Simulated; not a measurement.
Geometry relaxation, with input and output: TiSi

- system: TiSi (2 atoms in the cell)
- method: DFT PBEsol, scalar-relativistic, plane waves, PAW, no spin polarisation

The structure derives from a Materials Project entry. It belongs to a series of runs on one base structure; here: all atoms moved at random, sigma 0.15 A a component, cell strained at random, sigma 0.06; relaxed back. Figures and captions count atoms from 1; the log counts them from 0 in places.

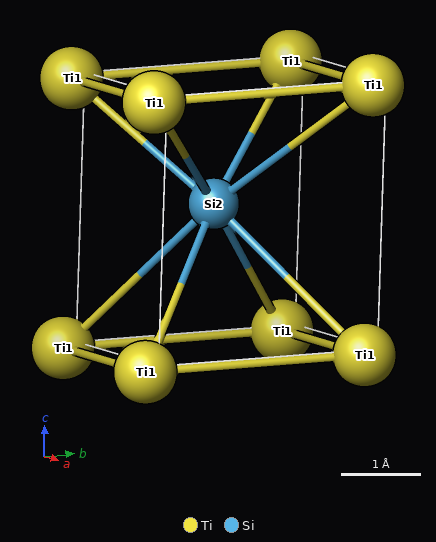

The structure as given in the input (ball-and-stick view of the cell of the calculation, set on other vectors, seen slightly off an axis; atoms are numbered from 1 in the order of the input).

## Summary

- outcome: converged
- space group (tolerance 0.01 Å): P1 (1) → P-1 (2)
- electrons treated: 16
- free energy: −3096.5236 eV
- Fermi energy: 14.400 eV
- gap on the k-point mesh: none (metallic)
- pressure: 10.18 GPa
- final volume: 27.13 Å³
- largest force (length of the vector) at the end: 0.004 eV/Å
- final cell: a = 3.515 Å, b = 2.719 Å, c = 2.884 Å, α = 81.14°, β = 93.41°, γ = 94.57°
- hardware: 1 thread of Intel Xeon @ 2.50GHz (Skylake/Cascade Lake), 189 GiB of memory available, shared host
- wall time: 2.8 min
- peak memory: 0.64 GiB

## Notes

The program warns: the SCF threshold is looser than advised for the printed stress.

## Input
```yaml
crystal:
  lattice:
    - [3.5108519067, -0.0254283187, -0.1693058979]
    - [-0.1043003141, 1.7593843502, 2.0710426831]
    - [-0.0801287655, -1.8856234289, 2.1812025333]
  atoms:
    - { symbol: Ti, position: [-0.0202454212, 0.0125470957, 0.0545448221] }
    - { symbol: Si, position: [0.5202454212, 0.5889529043, 0.5469551779] }
basis:
  ecutwfc: 420
kpoints:
  mp_grid: { grid: [10, 12, 12] }
hamiltonian:
  xc: pbesol
scf:
  occupations: { method: gaussian, width: 0.15 }
output:
  forces: true
  stress: true
  eigenvalues: true
relax:
  adjacent_minimum: "off"
  f_tol: 0.01
  max_steps: 80
```

Launched with:
```bash
dft run input.yaml --threads 1 --pin off --max-ram 2560MiB --backend cpu --events-out ev --progress --plain --runs-dir out
```

## The program's output
```
Warning: output.stress: scf.convergence.dr2_threshold = 1e-7 eV (the SCF's general default) is looser than the 2e-10 eV advised for a printed stress (1e-10 eV for each atom of the cell: 2). What an SCF threshold leaves in a stress goes as its square root, and in the free energy as the threshold itself, and one threshold admits the most on a small cell: of the crystals measured, under no hybrid functional and no lock of the moments, on runs that ended without the residual-converged pass, on stresses that held no estimate of that error, the worst erred by over 100 MPa in a component at 1e-7 eV an atom and by under 5 at 1e-10. Every solve of this run answers to scf.convergence.dr2_threshold, and the tensor of one is reported: a single SCF on the reported geometry and on this run's grids (its basis.xc_grid and basis.ecutrho_ratio typed), with scf.convergence.dr2_threshold at 2e-10 eV or tighter, prints it and tightens no other solve. Else set scf.convergence.dr2_threshold to 2e-10 eV or tighter. The threshold is an SCF's pass mark: one that does not reach it within its budget of iterations ends unconverged, or closes short of it on a stop that the run arms, and scf.convergence.dr2_threshold's page says what that costs each kind of run
Engine: dft, x86_64-unknown-linux-gnu
Pseudopotentials: kind: paw
Pseudopotential: Ti, paw, valence charge 12, recommended cutoff 420 eV (normal), Ti.paw
Pseudopotential: Si, paw, valence charge 4, recommended cutoff 420 eV (normal), Si.paw
Functional definition: PBEsol
  exchange = pbesol_x
  correlation = pbesol_c
Crystal: 2 atoms, lattice volume = 27.125 Å³
Basis set: ecut = 420 eV, 535 PW (Γ), exchange–correlation on 48×40×40 points (8 copies of the dense FFT grid, shifted against one another)
Bands: 12, of which v1, the nominal top of the filled ones, is band 8 counted from 1 (7 counted from 0)
Symmetry: 1 space group operations
Space group: P1 (ITA 1), of the structure as read, at distance tolerance 3.0e-5 Å
k-points: 724 of 1440 (time reversal used)
Non-local potential: Ti, projectors of the file, l = 0: 3, l = 1: 2, l = 2: 3, l = 3: 1
Non-local potential: Si, projectors of the file, l = 0: 2, l = 1: 2, l = 2: 2
PAW form: soft (Blöchl's): semilocal exchange-correlation on the pseudo side does not see the compensation charge
PAW frozen core: Ti, regenerated for the run's functional, and the local potential with it (the file was generated under x = pbe(κ = 0.804, μ = 0.2195149727645171), c = pbe(β = 0.06672455060314922))
PAW frozen core: Si, regenerated for the run's functional, and the local potential with it (the file was generated under x = pbe(κ = 0.804, μ = 0.2195149727645171), c = pbe(β = 0.06672455060314922))
PAW one-centre angular grid: Ti, 590 points (default); XC on 64 Gauss nodes
PAW one-centre angular grid: Si, 110 points (default); XC on 64 Gauss nodes
Initial density: superposition of atomic densities (neutral atoms: chi_scale 0, normalization atom), corrected by the library's trained network
Initial wavefunctions: pseudopotential atomic-orbital guess
Functional: x = pbesol(κ = 0.804, μ = 0.12345679012345678), c = pbesol(β = 0.046)
SCF iter   1: F=—  HF=-3096.237215 eV  |F-HF|=—  |Δ(HF+E_count)|=         —  Δρ=6.63e-3  dr2=7.97e-3  ethr=1.77e-3  ⟨swp⟩=5.0  Hψ=46722  notcnv=0
preconditioner: auto → none  [metal: Δε(μ)=0.017 eV  Ē_g=6.549 eV  σ=0.150 eV  W_gap=0.07  n_scr=6 (ndim 8)  ℏωp=20.2 eV  f_vac=0.000  D(μ)=0.86/eV (n_scr^D=6)  sad-step TF]
SCF iter   2: F=—  HF=-3096.234902 eV  |F-HF|=—  |Δ(HF+E_count)|=   2.31e-3  Δρ=3.36e-3  dr2=2.51e-3  ethr=4.98e-5  ⟨swp⟩=1.2  Hψ=14879  notcnv=0
SCF iter   3: F=—  HF=-3096.234164 eV  |F-HF|=—  |Δ(HF+E_count)|=   7.39e-4  Δρ=4.60e-4  dr2=7.00e-5  ethr=1.57e-5  ⟨swp⟩=2.4  Hψ=12957  notcnv=0
SCF iter   4: F=—  HF=-3096.234124 eV  |F-HF|=—  |Δ(HF+E_count)|=   3.93e-5  Δρ=1.99e-4  dr2=1.97e-5  ethr=4.38e-7  ⟨swp⟩=2.1  Hψ=13045  notcnv=0
iter 5 did not close the SCF: its close was put off for the readings that it lacked (scf_convergence_deferred on its scf_iter line)
SCF iter   5: F=-3096.234117 eV  HF=-3096.234118 eV  |F-HF|=1.61e-6  |Δ(HF+E_count)|=   5.88e-6  Δρ=6.44e-5  dr2=2.10e-6  ethr=1.23e-7  ⟨swp⟩=2.3  Hψ=11317  notcnv=0
SCF iter   6: F=-3096.234118 eV  HF=-3096.234118 eV  |F-HF|=8.76e-8  |Δ(HF+E_count)|=   5.84e-7  Δρ=1.62e-5  dr2=1.19e-7  ethr=1.31e-8  ⟨swp⟩=2.5  Hψ=28895  notcnv=0
SCF 1 converged in 6 iterations: F = -3096.234118 eV  dr2 = 1.19e-7
  greatest PAW one-centre occupation: 0.999 electrons in one spin orbital (limit 2), on the Ti atom at site 0 (counted from 0), in its partial waves of l = 0
relax step   1: F+E_penalty+E_count = -3096.23411774 eV  Δ(F+E_penalty+E_count) = +0.000e0 eV  max|allowed force component| = 2.100e0 eV/Å  Δτ_max = 0.0000 Å  (6 SCF iters, dr2 threshold 2.50e-6 eV, accepted)
Initial density: handed on by an earlier stage of this run
Initial wavefunctions: those handed on with the density
iter 1 solved again at ethr=5.20e-4 eV; its pass at ethr=3.10e-3 eV (dr2=8.32e-2 eV) is discarded
SCF iter   1: F=—  HF=-3096.524740 eV  |F-HF|=—  |Δ(HF+E_count)|=         —  Δρ=1.45e-2  dr2=8.35e-2  ethr=5.20e-4  ⟨swp⟩=1.0  Hψ=48701  notcnv=0
preconditioner: auto → none  [metal: Δε(μ)=0.001 eV  Ē_g=6.553 eV  σ=0.150 eV  W_gap=0.00  n_scr=6 (ndim 8)  ℏωp=20.2 eV  f_vac=0.000  D(μ)=0.90/eV (n_scr^D=6)]
SCF iter   2: F=—  HF=-3096.497327 eV  |F-HF|=—  |Δ(HF+E_count)|=   2.74e-2  Δρ=4.79e-3  dr2=3.26e-3  ethr=5.20e-4  ⟨swp⟩=2.0  Hψ=14228  notcnv=0
SCF iter   3: F=—  HF=-3096.496537 eV  |F-HF|=—  |Δ(HF+E_count)|=   7.90e-4  Δρ=1.98e-3  dr2=3.77e-4  ethr=2.04e-5  ⟨swp⟩=2.6  Hψ=13425  notcnv=0
SCF iter   4: F=—  HF=-3096.496554 eV  |F-HF|=—  |Δ(HF+E_count)|=   1.73e-5  Δρ=7.14e-4  dr2=4.38e-5  ethr=2.35e-6  ⟨swp⟩=1.0  Hψ=8688  notcnv=0
SCF iter   5: F=—  HF=-3096.496560 eV  |F-HF|=—  |Δ(HF+E_count)|=   6.37e-6  Δρ=1.12e-4  dr2=9.82e-7  ethr=2.74e-7  ⟨swp⟩=2.0  Hψ=12920  notcnv=0
SCF iter   6: F=-3096.496561 eV  HF=-3096.496561 eV  |F-HF|=6.53e-9  |Δ(HF+E_count)|=   2.99e-7  Δρ=1.39e-5  dr2=1.43e-8  ethr=6.14e-9  ⟨swp⟩=4.0  Hψ=34819  notcnv=0
SCF 2 converged in 6 iterations: F = -3096.496561 eV  dr2 = 1.43e-8
relax step   2: F+E_penalty+E_count = -3096.49656071 eV  Δ(F+E_penalty+E_count) = -2.624e-1 eV  max|allowed force component| = 5.235e-1 eV/Å  Δτ_max = 0.0797 Å  (6 SCF iters, dr2 threshold 1.00e-4 eV, accepted)
SCF iter   1: F=—  HF=-3096.527809 eV  |F-HF|=—  |Δ(HF+E_count)|=         —  Δρ=6.72e-3  dr2=1.29e-2  ethr=1.60e-3  ⟨swp⟩=3.3  Hψ=31569  notcnv=0
preconditioner: auto → none  [metal: Δε(μ)=0.007 eV  Ē_g=6.543 eV  σ=0.150 eV  W_gap=0.03  n_scr=6 (ndim 8)  ℏωp=20.2 eV  f_vac=0.000  D(μ)=0.90/eV (n_scr^D=6)]
SCF iter   2: F=—  HF=-3096.523755 eV  |F-HF|=—  |Δ(HF+E_count)|=   4.05e-3  Δρ=2.44e-3  dr2=7.55e-4  ethr=8.07e-5  ⟨swp⟩=1.1  Hψ=14617  notcnv=0
SCF iter   3: F=—  HF=-3096.523630 eV  |F-HF|=—  |Δ(HF+E_count)|=   1.25e-4  Δρ=9.34e-4  dr2=8.47e-5  ethr=4.72e-6  ⟨swp⟩=2.8  Hψ=14016  notcnv=0
SCF iter   4: F=—  HF=-3096.523637 eV  |F-HF|=—  |Δ(HF+E_count)|=   6.24e-6  Δρ=2.58e-4  dr2=4.46e-6  ethr=5.29e-7  ⟨swp⟩=2.4  Hψ=12058  notcnv=0
iter 5 did not close the SCF: its close was put off for the readings that it lacked (scf_convergence_deferred on its scf_iter line)
SCF iter   5: F=-3096.523639 eV  HF=-3096.523639 eV  |F-HF|=3.07e-10  |Δ(HF+E_count)|=   1.96e-6  Δρ=1.83e-5  dr2=2.96e-8  ethr=2.79e-8  ⟨swp⟩=2.0  Hψ=12859  notcnv=0
SCF iter   6: F=-3096.523639 eV  HF=-3096.523639 eV  |F-HF|=1.12e-10  |Δ(HF+E_count)|=   6.25e-9  Δρ=4.51e-6  dr2=1.81e-9  ethr=1.85e-10  ⟨swp⟩=1.0  Hψ=25337  notcnv=0
SCF 3 converged in 6 iterations: F = -3096.523639 eV  dr2 = 1.81e-9
relax step   3: F+E_penalty+E_count = -3096.52363865 eV  Δ(F+E_penalty+E_count) = -2.708e-2 eV  max|allowed force component| = 2.808e-3 eV/Å  Δτ_max = 0.0441 Å  (6 SCF iters, dr2 threshold 1.71e-5 eV, accepted)
iter 1 solved again at ethr=1.30e-11 eV; its pass at ethr=3.10e-3 eV (dr2=2.08e-9 eV) is discarded
SCF iter   1: F=—  HF=-3096.523658 eV  |F-HF|=—  |Δ(HF+E_count)|=         —  Δρ=4.70e-6  dr2=2.13e-9  ethr=1.30e-11  ⟨swp⟩=1.0  Hψ=34800  notcnv=0
preconditioner: auto → none  [metal: Δε(μ)=0.007 eV  Ē_g=6.541 eV  σ=0.150 eV  W_gap=0.03  n_scr=6 (ndim 8)  ℏωp=20.2 eV  f_vac=0.000  D(μ)=0.90/eV (n_scr^D=6)]
iter 2 did not close the SCF: its close was put off for the readings that it lacked (scf_convergence_deferred on its scf_iter line)
SCF iter   2: F=-3096.523639 eV  HF=-3096.523639 eV  |F-HF|=1.13e-10  |Δ(HF+E_count)|=   1.91e-5  Δρ=2.31e-6  dr2=4.33e-10  ethr=1.30e-11  ⟨swp⟩=2.0  Hψ=14603  notcnv=0
iter 3 did not close the SCF: its close was put off for the readings that it lacked (scf_convergence_deferred on its scf_iter line)
SCF iter   3: F=-3096.523639 eV  HF=-3096.523639 eV  |F-HF|=3.37e-11  |Δ(HF+E_count)|=  1.35e-10  Δρ=9.01e-7  dr2=5.32e-11  ethr=2.70e-12  ⟨swp⟩=1.1  Hψ=8893  notcnv=0
iter 4 did not close the SCF: its close was put off for the readings that it lacked (scf_convergence_deferred on its scf_iter line)
SCF iter   4: F=-3096.523639 eV  HF=-3096.523639 eV  |F-HF|=1.82e-12  |Δ(HF+E_count)|=  3.68e-11  Δρ=7.78e-8  dr2=1.51e-12  ethr=1.00e-12  ⟨swp⟩=1.0  Hψ=8688  notcnv=0
iter 5 did not close the SCF: its close was put off for the readings that it lacked (scf_convergence_deferred on its scf_iter line)
SCF iter   5: F=-3096.523639 eV  HF=-3096.523639 eV  |F-HF|=9.09e-13  |Δ(HF+E_count)|=  1.36e-12  Δρ=3.12e-8  dr2=1.92e-13  ethr=1.00e-12  ⟨swp⟩=1.0  Hψ=8688  notcnv=0
SCF iter   6: F=-3096.523639 eV  HF=-3096.523639 eV  |F-HF|=1.36e-12  |Δ(HF+E_count)|=    0.00e0  Δρ=1.00e-8  dr2=1.47e-14  ethr=1.00e-12  ⟨swp⟩=1.0  Hψ=20272  notcnv=0
SCF 4 converged in 6 iterations: F = -3096.523639 eV  dr2 = 1.47e-14
relax step   4: F+E_penalty+E_count = -3096.52363865 eV  Δ(F+E_penalty+E_count) = -2.915e-10 eV  max|allowed force component| = 2.829e-3 eV/Å  Δτ_max = 0.0000 Å  (6 SCF iters, accepted)
```

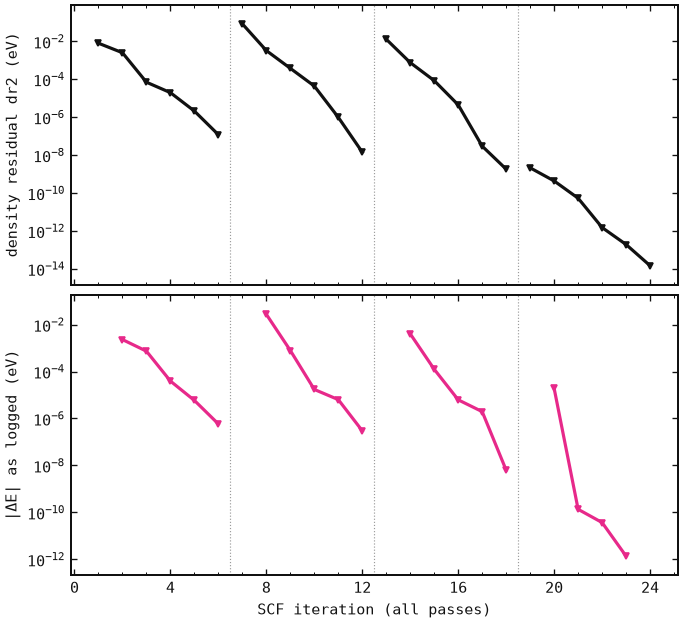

Convergence of the self-consistent field: density residual dr2 and size of the energy change against the SCF iteration. The dotted lines part the SCF passes of the relaxation: geometry steps, rejected trials and re-solves on a re-selected basis. The passes take 6, 6, 6 and 6 iterations.

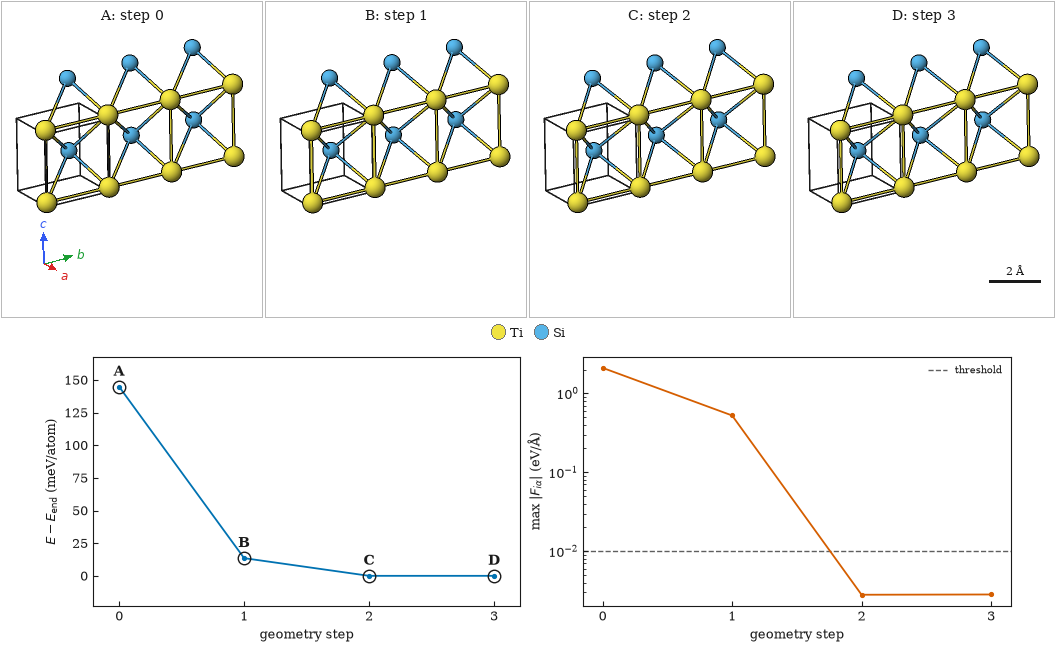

Frames of the relaxation (ball-and-stick view of the cell of the calculation, repeated 1 × 3 × 2, seen slightly off an axis) above the curves, on which the letters mark them (the first geometry is step 0 here and step 1 in the log).

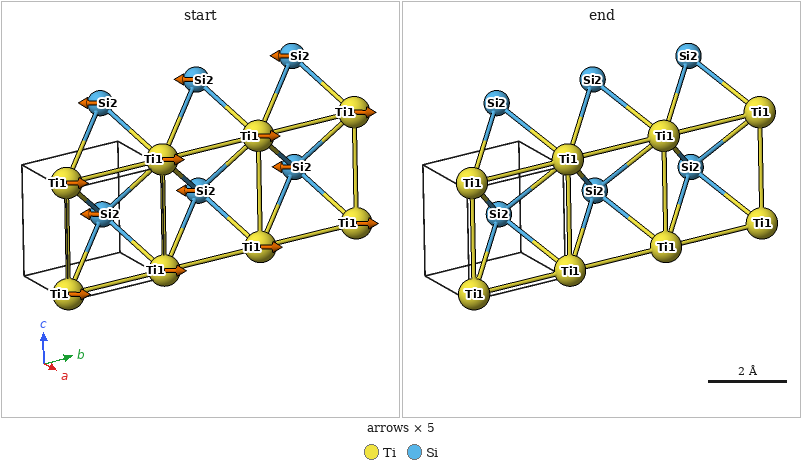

Before (left) and after (right) the relaxation, at one scale (ball-and-stick view of the cell of the calculation, repeated 1 × 3 × 2, seen slightly off an axis). The orange arrows give the displacements, magnified 5 times. Over 3 geometry steps the energy falls by 145 meV per atom. Largest force component: 2.1 eV/Å at the start, 0.0028 eV/Å at the end. The largest moves, 0.12 Å, are those of Ti1 and Si2. By element the largest moves are Ti 0.12 Å, Si 0.12 Å. The cell doesn't change. Among the contacts that change: Ti1–Si2 2.713 → 2.517 Å. The space group (tolerance 0.01 Å) goes from P1 (No. 1) to P-1 (No. 2). (Atoms are counted from 1 in the order of the input.)

```
SCF converged after 6 iterations
Free energy (F): -3096.523639 eV
Harris-Foulkes:  -3096.523639 eV  (|F-HF|=1.36e-12)
Internal energy: -3096.513492 eV  (E = F + TS)
E sigma→0 (E₀):  -3096.518566 eV
Entropy (-TS):   -0.010146 eV (-5.073 meV/atom)
Fermi energy:    14.399952 eV
--- Per-component energies (eV) ---
  E_band       = -110.298514
  E_kinetic    = 320.610423
  E_local      = -906.419119  (includes V_loc(G=0)·N_el)
  E_nonlocal   = 35.898421
  E_hartree    = 393.554735
  E_xc         = -155.119040
  E_vxc        = -173.251764  (∫ρ·V_xc dr)
  E_paw        = -1522.233369  (= ΣΔE_a)
  E_vpaw       = -174.246070  (= ΣTr[D̂ρ^β])
  E_aug_tail   = 0.000128  (compensation charges beyond the density's cutoff)
  E_ewald      = -1262.976615
  E_core_change = 0.170945  (= ΣΔE_core)
  E_smearing   = -0.010146  (= −TS)
  E_closure    = 0.000000  (closes the sum)
  Σ components = -3096.523639   (vs F -3096.523639, Δ=0.00e0)
--- Forces (eV/Å), atoms counted from 1 ---
  atom   1  Ti    -0.00236002     0.00171511     0.00282877
  atom   2  Si     0.00236005    -0.00171511    -0.00282879
  max |Σ_I F_I| component: 3.06e-8 eV/Å
--- Stress (GPa, compression-positive) ---
       15.852056       1.844137       0.796168
        1.844137       6.777492       2.619483
        0.796168       2.619483       7.899234
  P = ⅓ Tr σ = 10.1763 GPa (101.763 kbar)
--- Band table (eV; the first three rows and the last of 724) ---
  k-point 0: bands = ["-41.8498", "-18.3539", "-18.0515", "-17.8253", "2.4445", "12.0213", "13.0649", "13.8762", "15.9267", "16.8424", "17.3061", "18.6043"]
  k-point 1: bands = ["-41.8463", "-18.3503", "-18.0800", "-17.8265", "2.5787", "12.0843", "13.0010", "13.6020", "16.2326", "16.8468", "17.1858", "18.0290"]
  k-point 2: bands = ["-41.8368", "-18.3406", "-18.1595", "-17.8271", "2.9752", "12.0833", "12.7938", "13.0874", "16.6176", "16.8107", "17.0089", "17.4698"]
  k-point 723: bands = ["-41.7036", "-18.4787", "-18.3525", "-18.2776", "9.1585", "10.1765", "10.5694", "11.3196", "16.9203", "16.9798", "17.5838", "18.6396"]
--- Relaxed structure (4 steps of the walk, 4 accepted, 0 SCFs on fresh bases) ---
  F+E_penalty+E_count = -3096.52363865 eV   max|allowed force component| = 2.829e-3 eV/Å
  atoms:
    - { symbol: Ti, position: [6.214349396511292e-5, 0.05054012535992432, 0.0506176279295631] }
    - { symbol: Si, position: [0.4999378565060348, 0.5509598746400757, 0.5508823720704369] }
```

## Trajectory as extended XYZ (Å, eV, eV/Å), 4 frames, from step=1 to step=4
```
2
Lattice="3.5109 -0.0254 -0.1693 -0.1043 1.7594 2.0710 -0.0801 -1.8856 2.1812" Properties=species:S:1:pos:R:3:forces:R:3 step=1 energy=-3096.23412
Ti   -0.0768   -0.0803    0.1484    2.0998   1.4984   0.6596
Si    1.7212   -0.0084    2.3247   -2.1000  -1.4984  -0.6596
2
Lattice="3.5109 -0.0254 -0.1693 -0.1043 1.7594 2.0710 -0.0801 -1.8856 2.1812" Properties=species:S:1:pos:R:3:forces:R:3 step=2 energy=-3096.49656
Ti   -0.0237   -0.0305    0.1811    0.5235   0.4566   0.2470
Si    1.6682   -0.0581    2.2920   -0.5235  -0.4567  -0.2471
2
Lattice="3.5109 -0.0254 -0.1693 -0.1043 1.7594 2.0710 -0.0801 -1.8856 2.1812" Properties=species:S:1:pos:R:3:forces:R:3 step=3 energy=-3096.52364
Ti   -0.0091   -0.0065    0.2151   -0.0024   0.0017   0.0028
Si    1.6536   -0.0821    2.2580    0.0024  -0.0017  -0.0028
2
Lattice="3.5109 -0.0254 -0.1693 -0.1043 1.7594 2.0710 -0.0801 -1.8856 2.1812" Properties=species:S:1:pos:R:3:forces:R:3 step=4 energy=-3096.52364
Ti   -0.0091   -0.0065    0.2151   -0.0024   0.0017   0.0028
Si    1.6536   -0.0821    2.2580    0.0024  -0.0017  -0.0028
```
